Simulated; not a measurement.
# H3O2 (doublet): trial inputs and their diagnosis at distance O1–H3 along a hydrogen transfer = 1.110 Å

2 inputs are run for H3O2 (doublet) as typed; the log has to tell whether the result can be used and what must change.

Computed with an electronic-structure code, Gaussian basis. Level: the settings change from run to run.

### Step 1. The system

The geometry derives from fragments relaxed apart (PBE0/def2-TZVP) and kept rigid, so it is no stationary point. A hydrogen atom is moved between rigid fragments.

5 atoms, charge 0, spin multiplicity 2.

Atoms are counted from 1 here; the program's logs count them from 0.

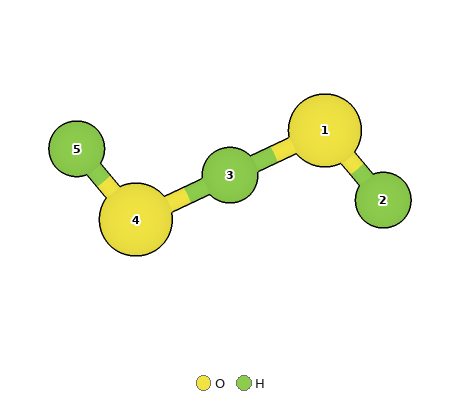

The structure; oxygen yellow, hydrogen green; atoms are numbered from 1 in the order of the file.

### Step 2. Input 1

Contents of in.yaml:

```yaml
crystal:
  periodic: [false, false, false]
  atoms:
    - {symbol: O, position_ang: [-1.106188, 0.000385, 0.000000]}
    - {symbol: H, position_ang: [-1.355498, 0.926961, 0.000000]}
    - {symbol: H, position_ang: [0.003812, 0.000385, 0.000000]}
    - {symbol: O, position_ang: [1.105812, 0.000385, 0.000000]}
    - {symbol: H, position_ang: [1.357670, -0.939565, 0.000000]}
basis:
  gaussian: {orbitals: cc-pVDZ}
magnetization: {spin_polarized: false, initial_magnetization: 1}
correlation: {method: ccsd_t, electrons: outside_noble_gas}
scf: {lower_state_search: full}
frozen_core: true
output: {forces: true}
```

Command:

```
$ dft run in.yaml --threads 1 --pin off --events-out ev --progress --plain --max-ram 2393MiB
```

The program printed:

```text
Error: YAML parse error: error: line 14 column 1: unknown field `frozen_core`, expected one of crystal, accuracy, basis, kpoints, hamiltonian, magnetization, projection, total_charge, correlation, batch, efield, external_charges, scf, relax, neb, saddle, md, ramp, phonons, dielectric, real_time, elastic, magnetic_configurations, gw, evaluate, workflow, output, checkpoint, execution
  --> <input>:14:1
   |
12 | correlation: {method: ccsd_t, electrons: outside_noble_gas}
13 | scf: {lower_state_search: full}
14 | frozen_core: true
   | ^ unknown field `frozen_core`, expected one of crystal, accuracy, basis, kpoints, hamiltonian, magnetization, projection, total_charge, correlation, batch, efield, external_charges, scf, relax, neb, saddle, md, ramp, phonons, dielectric, real_time, elastic, magnetic_configurations, gw, evaluate, workflow, output, checkpoint, execution
15 | output: {forces: true}
   |
```

Run time: 0.03 s. Hardware: 1 thread of Arm Neoverse V1, shared host.

Diagnosis: The run was refused. The input holds a key that the program doesn't read here. Fix: remove it or spell it as the reference does.

### Step 3. Input 2

Contents of in.yaml:

```yaml
crystal:
  periodic: [false, false, false]
  atoms:
    - {symbol: O, position_ang: [-0.585395, 0.000204, 0.000000]}
    - {symbol: H, position_ang: [-0.717330, 0.490548, 0.000000]}
    - {symbol: H, position_ang: [0.002017, 0.000204, 0.000000]}
    - {symbol: O, position_ang: [0.585196, 0.000204, 0.000000]}
    - {symbol: H, position_ang: [0.718479, -0.497218, 0.000000]}
basis:
  gaussian: {orbitals: 6-31G}
magnetization: {spin_polarized: false, initial_magnetization: 1}
correlation: {active_space: {window: {electrons: 7, orbitals: 7}}}
```

Launched as before.

The program printed:

```text
Functional definition: HF
  name "HF"
  cite "Fock, Z. Phys. 61, 126 (1930) doi:10.1007/BF01340294"
  parent pbe
  exchange = exact_x
  correlation = 0
252 factors; integrals over basis functions are off by at most 3.5e-4 eV
mean field evaluation 1: about -4028.3670 eV, gradient 4.8e1 eV
mean field evaluation 2: about -4028.4545 eV, gradient 4.7e1 eV
mean field evaluation 4: about -4032.0939 eV, gradient 5.5e0 eV
mean field evaluation 8: about -4032.2531 eV, gradient 2.3e-1 eV
mean field -4032.25328560 eV, -148.1825750863 hartree, gradient 6.4e-7 eV, S^2 0.750000; 0 other end points of the search recorded, 0 dependent functions left out
reference -4032.25328560 eV, -148.1825750863 hartree; 10, 9 occupied and 14, 15 virtual orbitals, 252 factors
state -4033.83289579 eV, -148.2406246903 hartree
the orbitals are reached from a further start. From the first start the search ends at -4033.42858336 eV, -148.2257664824 hartree
Total energy: -4033.83289579 eV, -148.2406246903 hartree
```

It took 12 s on 1 thread of Arm Neoverse V1, shared host.

**Diagnosis.** The run converged, which proves nothing about the input. The coordinates are scaled by the bohr-ångström factor. The shortest distance is 0.51 Å, against 0.96 Å in the geometry of step 1. Its energy belongs to another geometry. Cure: restore the coordinates in ångström.

### Step 4. Summary

```tsv
input	level	ended	cause	time
1	CCSD(T) on ROHF/cc-pVDZ	refused	the input holds a key that the program doesn't read here	0.03 s
2	CASSCF(7,7)/6-31G	converged	the coordinates are scaled by the bohr-ångström factor	12 s
```

1 refused, 1 converged. The input that converges on a wrong geometry or spin is the dangerous one: no error points at it, so geometry and ⟨S²⟩ have to be checked.
